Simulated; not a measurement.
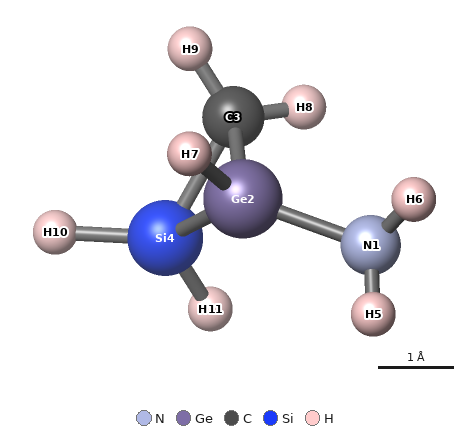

Fig. 1: The structure as given in the input (ball-and-stick view, seen at a tilt; atoms are numbered from 1 in the order of the input). Sticks mark near contacts.

# Molecular dynamics of CH7GeNSi

The run: molecular dynamics of CH7GeNSi, SMILES [NH2][GeH]1[CH2][SiH2]1. Method and program: RKS BLYP-d3bjatm/def2-SVP.

The geometry comes from this level: PBE0-D4/def2-TZVP. Figures and captions count atoms from 1; the log counts them from 0 in places.

Input:
```yaml
crystal:
  periodic: [false, false, false]
  atoms:
    - {symbol: N, position_ang: [-1.510227, 1.387042, -0.264662]}
    - {symbol: Ge, position_ang: [0.218794, 0.840526, 0.049852]}
    - {symbol: C, position_ang: [0.257295, -0.950108, 0.932172]}
    - {symbol: Si, position_ang: [0.876684, -1.172844, -0.835707]}
    - {symbol: H, position_ang: [-1.616469, 1.901961, -1.127566]}
    - {symbol: H, position_ang: [-1.907185, 1.935758, 0.486749]}
    - {symbol: H, position_ang: [1.184265, 1.874532, 0.655778]}
    - {symbol: H, position_ang: [-0.725073, -1.358166, 1.159692]}
    - {symbol: H, position_ang: [0.963087, -1.098479, 1.745376]}
    - {symbol: H, position_ang: [2.314180, -1.494504, -1.005883]}
    - {symbol: H, position_ang: [0.009950, -1.922818, -1.775101]}
basis:
  gaussian: {orbitals: def2-SVP}
hamiltonian: {xc: {name: BLYP}, dispersion: d3bjatm}
md: {timestep: 1 fs, n_steps: 20, ensemble: nvt_langevin, temperature: 1500, initial_velocities: maxwell_boltzmann, friction: 0.01, seed: 224}
```

Run on 4 threads of Intel Xeon, 15 GiB of memory available, shared host.

Run as:
```bash
dft run in.yaml --threads 4 --pin off --events-out ev --progress --plain --max-ram 10444MiB
```

The program's output:
```
Functional definition: BLYP
  name "BLYP"
  cite "Becke, Phys. Rev. A 38, 3098 (1988) doi:10.1103/PhysRevA.38.3098"
  cite "Lee, Yang & Parr, Phys. Rev. B 37, 785 (1988) doi:10.1103/PhysRevB.37.785"
  parameter beta = 0.0042
  parameter a = 0.04918
  parameter b = 0.132
  parameter c = 0.2533
  parameter d = 0.349
  exchange = b88_x(beta = beta)
  correlation = lyp_c(a = a, b = b, c = c, d = d)
1283 factors; their error is unknown
mean field evaluation 1: about -67006.7946 eV, gradient 8.9e1 eV
mean field evaluation 2: about -66920.5594 eV, gradient 1.7e2 eV
mean field evaluation 4: about -67022.8613 eV, gradient 2.4e1 eV
mean field evaluation 8: about -67024.2825 eV, gradient 1.7e-1 eV
mean field evaluation 16: about -67024.1947 eV, gradient 1.6e-3 eV
mean field -67024.19467971 eV, -2463.0937238486 hartree, gradient 2.9e-5 eV, S^2 0.000000; 0 other end points of the search recorded, 0 dependent functions left out
the calculation of the forces begins
reference -67024.19504223 eV, -2463.0937371710 hartree; 33, 33 occupied and 80, 80 virtual orbitals, 1283 factors
md step     0: t =     0.00 fs  T =  1363.6 K  F+E_penalty+E_count = -67024.72581392 eV  E_kin = 1.938900 eV  (29 SCF iters)
these checks for a lower state are left out or cut short: starts, cluster_reference, orbital_swaps, neighbouring_geometries, increment
1283 factors; their error is unknown
mean field -67024.05419369 eV, -2463.0885610824 hartree, gradient 1.0e-5 eV, S^2 0.000000; 0 other end points of the search recorded, 0 dependent functions left out
[... from here on the field's lines of each further geometry are left out, up to the last ...]
md step     1: t =     1.00 fs  T =  1328.7 K  F+E_penalty+E_count = -67024.58425727 eV  E_kin = 1.889243 eV  (31 SCF iters, 3 dispersion substeps)
md step     2: t =     2.00 fs  T =  1125.4 K  F+E_penalty+E_count = -67024.37432750 eV  E_kin = 1.600157 eV  (31 SCF iters, 3 dispersion substeps)
md step     3: t =     3.00 fs  T =  1017.9 K  F+E_penalty+E_count = -67024.25880077 eV  E_kin = 1.447290 eV  (30 SCF iters, 3 dispersion substeps)
md step     4: t =     4.00 fs  T =   927.1 K  F+E_penalty+E_count = -67024.09488075 eV  E_kin = 1.318139 eV  (31 SCF iters, 3 dispersion substeps)
md step     5: t =     5.00 fs  T =   767.4 K  F+E_penalty+E_count = -67023.89550705 eV  E_kin = 1.091167 eV  (31 SCF iters, 3 dispersion substeps)
md step     6: t =     6.00 fs  T =   789.6 K  F+E_penalty+E_count = -67023.79782482 eV  E_kin = 1.122643 eV  (31 SCF iters, 3 dispersion substeps)
md step     7: t =     7.00 fs  T =   743.7 K  F+E_penalty+E_count = -67023.84842473 eV  E_kin = 1.057455 eV  (31 SCF iters, 3 dispersion substeps)
md step     8: t =     8.00 fs  T =   899.1 K  F+E_penalty+E_count = -67024.00013971 eV  E_kin = 1.278462 eV  (31 SCF iters, 3 dispersion substeps)
md step     9: t =     9.00 fs  T =  1015.0 K  F+E_penalty+E_count = -67024.14531664 eV  E_kin = 1.443206 eV  (31 SCF iters, 3 dispersion substeps)
md step    10: t =    10.00 fs  T =  1032.8 K  F+E_penalty+E_count = -67024.17367742 eV  E_kin = 1.468512 eV  (31 SCF iters, 3 dispersion substeps)
md step    11: t =    11.00 fs  T =   898.3 K  F+E_penalty+E_count = -67024.06523195 eV  E_kin = 1.277328 eV  (30 SCF iters, 3 dispersion substeps)
md step    12: t =    12.00 fs  T =   920.7 K  F+E_penalty+E_count = -67023.92863860 eV  E_kin = 1.309160 eV  (31 SCF iters, 3 dispersion substeps)
md step    13: t =    13.00 fs  T =   960.5 K  F+E_penalty+E_count = -67023.85882404 eV  E_kin = 1.365678 eV  (31 SCF iters, 3 dispersion substeps)
md step    14: t =    14.00 fs  T =   980.3 K  F+E_penalty+E_count = -67023.86974094 eV  E_kin = 1.393835 eV  (31 SCF iters, 3 dispersion substeps)
md step    15: t =    15.00 fs  T =  1123.8 K  F+E_penalty+E_count = -67023.97467097 eV  E_kin = 1.597826 eV  (31 SCF iters, 3 dispersion substeps)
md step    16: t =    16.00 fs  T =  1260.1 K  F+E_penalty+E_count = -67024.06670704 eV  E_kin = 1.791743 eV  (31 SCF iters, 3 dispersion substeps)
md step    17: t =    17.00 fs  T =  1219.8 K  F+E_penalty+E_count = -67024.06583463 eV  E_kin = 1.734410 eV  (31 SCF iters, 3 dispersion substeps)
md step    18: t =    18.00 fs  T =  1178.3 K  F+E_penalty+E_count = -67024.01487530 eV  E_kin = 1.675322 eV  (29 SCF iters, 3 dispersion substeps)
md step    19: t =    19.00 fs  T =  1121.7 K  F+E_penalty+E_count = -67023.93974623 eV  E_kin = 1.594837 eV  (30 SCF iters, 3 dispersion substeps)
the calculation of the forces begins
reference -67023.28211023 eV, -2463.0601875387 hartree; 33, 33 occupied and 80, 80 virtual orbitals, 1283 factors
1283 factors; their error is unknown
mean field evaluation 192: about -67023.3718 eV, gradient 2.2e-1 eV
mean field -67023.28174362 eV, -2463.0601740661 hartree, gradient 1.3e-5 eV, S^2 0.000000; 1 other end points of the search recorded, 0 dependent functions left out
the calculation of the forces begins
reference -67023.28211023 eV, -2463.0601875387 hartree; 33, 33 occupied and 80, 80 virtual orbitals, 1283 factors
md step    20: t =    20.00 fs  T =  1063.7 K  F+E_penalty+E_count = -67023.82980263 eV  E_kin = 1.512437 eV  (30 SCF iters, 3 dispersion substeps)
```

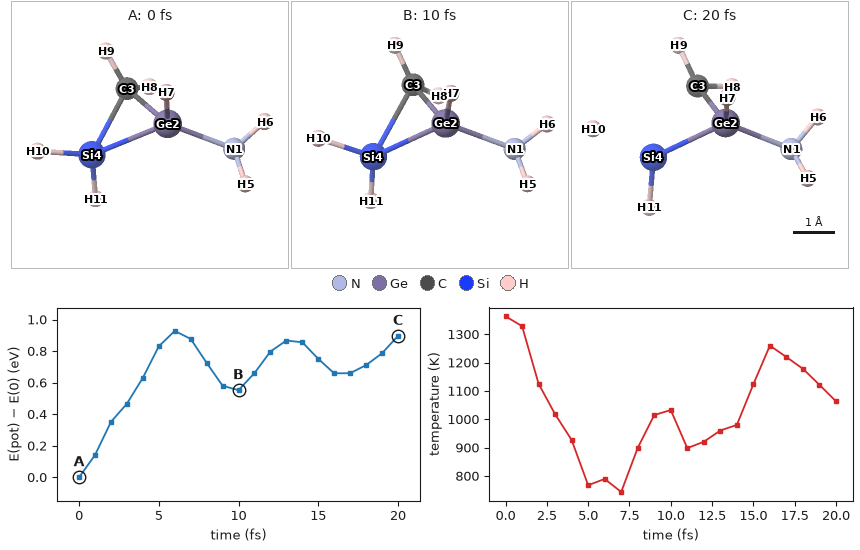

Fig. 2: Frames of the molecular dynamics (ball-and-stick, seen at a tilt) above the curves, on which the letters mark them. The trajectory kept here has 21 frames over 20 fs. The temperature starts at 1364 K, ranges from 744 to 1364 K and averages 1069 K over the second half. The potential energy ends 0.896 eV above its first value. After an unweighted best fit of the last frame on the first, the root-mean-square displacement is 0.32 Å.

```
Total energy: -67023.83016924 eV, -2463.0803283359 hartree
Atom 0 at    -1.678767     0.972617    -0.333378 Å, force     1.727846    -1.259683     1.510931 eV/Å
Atom 1 at     0.241869     0.885217     0.031099 Å, force    -1.095855     0.584584     0.371551 eV/Å
Atom 2 at     0.085343    -0.791514     1.104127 Å, force     0.333818    -0.362716    -0.432967 eV/Å
Atom 3 at     0.976427    -1.127047    -0.787875 Å, force     1.252840    -1.152118     1.784172 eV/Å
Atom 4 at    -1.843173     1.575956    -1.087731 Å, force    -0.634465     1.583667    -1.768125 eV/Å
Atom 5 at    -2.117841     1.365796     0.506442 Å, force    -0.182124     0.190168     0.067525 eV/Å
Atom 6 at     1.087331     2.170984     0.443489 Å, force    -0.299184    -0.254648    -0.146534 eV/Å
Atom 7 at    -1.002126    -0.937011     1.267720 Å, force     0.056137    -0.159685    -0.496866 eV/Å
Atom 8 at     0.572284    -1.064657     2.067820 Å, force     0.479128     0.091860    -0.536464 eV/Å
Atom 9 at     2.608941    -1.443116    -0.298824 Å, force    -1.984358     0.328282    -0.911136 eV/Å
Atom 10 at     0.378962    -2.053313    -1.880609 Å, force     0.346217     0.410291     0.557911 eV/Å
Dipole moment:    -0.111371     0.307930    -0.042330 e Å
```

Trajectory as extended XYZ (Å, eV, eV/Å), 9 of the 21 frames kept, from step=0 to step=20:
```
11
Properties=species:S:1:pos:R:3:forces:R:3 step=0 time_fs=0.0 energy=-67024.72581 temperature=1363.6
N    -1.5102    1.3870   -0.2647   -0.2022  -0.5874  -0.0380
Ge    0.2188    0.8405    0.0499    0.2372   0.3785  -0.0360
C     0.2573   -0.9501    0.9322   -0.0055  -0.0099   0.0649
Si    0.8767   -1.1728   -0.8357    0.1730  -0.2507  -0.4210
H    -1.6165    1.9020   -1.1276   -0.0821   0.3793  -0.5890
H    -1.9072    1.9358    0.4867   -0.2908   0.3757   0.5116
H     1.1843    1.8745    0.6558    0.2124   0.2009   0.1209
H    -0.7251   -1.3582    1.1597   -0.5144  -0.2170   0.1306
H     0.9631   -1.0985    1.7454    0.3751  -0.0893   0.4496
H     2.3142   -1.4945   -1.0059    0.2423  -0.0529  -0.0327
H     0.0100   -1.9228   -1.7751   -0.1450  -0.1272  -0.1609
11
Properties=species:S:1:pos:R:3:forces:R:3 step=2 time_fs=2.0 energy=-67024.37433 temperature=1125.4
N    -1.5339    1.3612   -0.2705    0.9789  -2.4389   1.0597
Ge    0.2256    0.8372    0.0469   -0.4723   1.0456   0.0809
C     0.2494   -0.9281    0.9650   -0.4192  -0.6361   0.3400
Si    0.8785   -1.1583   -0.8387    1.8031  -1.2344  -0.4265
H    -1.6976    1.8644   -1.0753   -0.2744   1.4993  -2.9502
H    -1.9827    1.8709    0.4431   -0.7220   0.8296   1.7910
H     1.1275    1.9350    0.6621    0.2133   0.0437   0.0194
H    -0.8030   -1.3566    1.0632    1.0257   0.3749   0.3976
H     0.9775   -1.0427    1.8253   -0.7954  -0.1898  -0.5925
H     2.4651   -1.5449   -0.9187   -1.6138   0.4295  -0.0643
H     0.0270   -1.9780   -1.8091    0.2761   0.2766   0.3450
11
Properties=species:S:1:pos:R:3:forces:R:3 step=5 time_fs=5.0 energy=-67023.89551 temperature=767.4
N    -1.5674    1.3147   -0.2719   -1.5751   1.5605  -1.0306
Ge    0.2349    0.8339    0.0455   -1.0178   1.9145   0.3635
C     0.2361   -0.8969    1.0211   -0.8971  -0.4976  -1.2207
Si    0.8819   -1.1422   -0.8445    2.4518  -1.6738   0.2092
H    -1.8316    1.8685   -1.1709    0.9635  -1.1670   1.4067
H    -2.1268    1.8568    0.4574    1.1213  -0.8442  -0.4691
H     1.0751    2.0151    0.6589    0.1369  -0.2666  -0.1749
H    -0.8523   -1.2951    0.9633    1.4457   0.4152   1.0079
H     0.9493   -0.9826    1.8817   -0.7852  -0.4731  -0.3082
H     2.5783   -1.5669   -0.7964   -2.1437   0.6211  -0.3061
H     0.0969   -2.0224   -1.8442    0.2996   0.4111   0.5224
11
Properties=species:S:1:pos:R:3:forces:R:3 step=8 time_fs=8.0 energy=-67024.00014 temperature=899.1
N    -1.6038    1.2639   -0.2706   -1.0946   1.1770  -0.7478
Ge    0.2424    0.8352    0.0415   -1.4715   2.1486   0.5638
C     0.2084   -0.8662    1.0648    0.8050   0.5269  -2.4903
Si    0.8927   -1.1311   -0.8448    2.5157  -1.1902   1.3189
H    -1.8616    1.7813   -1.1790    0.7709  -0.8594   1.2744
H    -2.1926    1.7781    0.4634    1.2801  -0.8046  -0.6790
H     1.0623    2.0572    0.6304    0.0722  -0.3663  -0.2519
H    -0.8086   -1.1992    0.9649   -0.9699  -0.4538   0.9922
H     0.8814   -0.9360    1.9104   -0.0018  -0.6371   0.5712
H     2.4952   -1.5315   -0.6869   -1.7197   0.5486  -0.5044
H     0.1779   -1.9981   -1.8156   -0.1864  -0.0897  -0.0471
11
Properties=species:S:1:pos:R:3:forces:R:3 step=10 time_fs=10.0 energy=-67024.17368 temperature=1032.8
N    -1.6315    1.2294   -0.2776    1.5094  -1.4877   0.3827
Ge    0.2471    0.8383    0.0397   -1.9556   1.8350   0.5365
C     0.1915   -0.8467    1.0807    1.1259   0.5066  -2.2645
Si    0.9072   -1.1286   -0.8380    1.2936  -0.3659   1.9836
H    -1.8170    1.6924   -1.1348   -0.1622   0.7634  -1.4744
H    -2.1875    1.6851    0.4295   -0.0641   0.3494   0.8739
H     1.0528    2.0583    0.6011    0.1637  -0.1463  -0.1675
H    -0.8269   -1.1586    0.9992   -1.2018  -0.4545   0.8355
H     0.8298   -0.9176    1.9586    0.0169  -0.6030   0.3514
H     2.3546   -1.5031   -0.6248   -0.0883   0.1914  -0.4253
H     0.2343   -1.9787   -1.7846   -0.6375  -0.5884  -0.6320
11
Properties=species:S:1:pos:R:3:forces:R:3 step=12 time_fs=12.0 energy=-67023.92864 temperature=920.7
N    -1.6533    1.1900   -0.2869    2.7531  -2.2778  -0.6770
Ge    0.2497    0.8442    0.0392   -2.3279   1.2924   0.3853
C     0.1729   -0.8269    1.0918    0.3842  -0.0281  -1.4594
Si    0.9262   -1.1311   -0.8288   -1.9168   0.6613   1.7895
H    -1.7869    1.6502   -1.1531   -0.3740   0.9183  -1.3899
H    -2.1812    1.6112    0.4208   -0.9683   1.1237   1.7883
H     1.0295    2.0596    0.5715    0.3471   0.1907  -0.0246
H    -0.8851   -1.1340    1.0442   -0.0108  -0.0329   0.6713
H     0.7817   -0.9081    2.0197   -0.2764  -0.4967  -0.3917
H     2.2207   -1.4630   -0.5741    3.1463  -0.6221   0.1214
H     0.2800   -1.9784   -1.7794   -0.7565  -0.7288  -0.8132
11
Properties=species:S:1:pos:R:3:forces:R:3 step=15 time_fs=15.0 energy=-67023.97467 temperature=1123.8
N    -1.6672    1.1068   -0.3048    0.8507   0.7782  -1.7057
Ge    0.2497    0.8581    0.0378   -2.1451   0.7877   0.3265
C     0.1428   -0.8037    1.1054   -0.1344  -0.2291  -1.2289
Si    0.9494   -1.1356   -0.8156   -2.3654   0.2656   1.3429
H    -1.7671    1.6527   -1.2550   -0.2143  -0.7888   2.3078
H    -2.2006    1.5392    0.4942    0.5976   0.0247  -0.9372
H     1.0266    2.0996    0.5106    0.2973   0.2295   0.0084
H    -0.9348   -1.0791    1.1406    0.2657   0.0977   0.1416
H     0.6732   -0.9225    2.0660    0.2606  -0.3779  -0.2643
H     2.2452   -1.4332   -0.4755    2.7853  -0.5907   0.1673
H     0.3045   -2.0010   -1.8228   -0.1979  -0.1969  -0.1584
11
Properties=species:S:1:pos:R:3:forces:R:3 step=18 time_fs=18.0 energy=-67024.01487 temperature=1178.3
N    -1.6762    1.0241   -0.3232    0.6756   0.7913   0.0094
Ge    0.2458    0.8749    0.0341   -1.5107   0.7073   0.4300
C     0.1083   -0.7910    1.1113    1.1667   0.0089  -1.2773
Si    0.9644   -1.1310   -0.8004    0.9171  -1.0892   1.7467
H    -1.8012    1.6157   -1.1906   -0.2785  -0.2638   1.1074
H    -2.1693    1.4458    0.5290    0.6526  -0.2219  -1.3879
H     1.0612    2.1454    0.4783   -0.0767  -0.1032  -0.1200
H    -0.9374   -0.9890    1.2291   -1.2530  -0.2738  -0.2294
H     0.5877   -0.9933    2.0731    0.7693  -0.1969  -0.0130
H     2.5017   -1.4446   -0.3476   -1.4444   0.2445  -0.8607
H     0.3206   -2.0323   -1.8853    0.3819   0.3968   0.5950
11
Properties=species:S:1:pos:R:3:forces:R:3 step=20 time_fs=20.0 energy=-67023.82980 temperature=1063.7
N    -1.6788    0.9726   -0.3334    1.7278  -1.2597   1.5109
Ge    0.2419    0.8852    0.0311   -1.0959   0.5846   0.3716
C     0.0853   -0.7915    1.1041    0.3338  -0.3627  -0.4330
Si    0.9764   -1.1270   -0.7879    1.2528  -1.1521   1.7842
H    -1.8432    1.5760   -1.0877   -0.6345   1.5837  -1.7681
H    -2.1178    1.3658    0.5064   -0.1821   0.1902   0.0675
H     1.0873    2.1710    0.4435   -0.2992  -0.2546  -0.1465
H    -1.0021   -0.9370    1.2677    0.0561  -0.1597  -0.4969
H     0.5723   -1.0647    2.0678    0.4791   0.0919  -0.5365
H     2.6089   -1.4431   -0.2988   -1.9844   0.3283  -0.9111
H     0.3790   -2.0533   -1.8806    0.3462   0.4103   0.5579
```

Summary:

```csv
quantity,value
outcome,finished
mean temperature over the second half,1069 K
trajectory,"20 steps, 20 fs"
ensemble,nvt_langevin
temperature in the input,1500 K
time step,1 fs
potential energy (last step),−67023.8302 eV
mean-field energy (last step),−67023.2821 eV
dispersion energy (last step),−0.5481 eV
SCF solution under orbital rotations (last step),stable
largest force (length of the vector) (last step),2.618 eV/Å
dipole moment (last step),1.59 D
wall time,14 s (CPU time 48 s)
peak memory,0.45 GiB
```

Notes:

So short a trajectory is not equilibrated. The logged temperature at the start can lie below the typed one, since it is counted over all degrees of freedom.
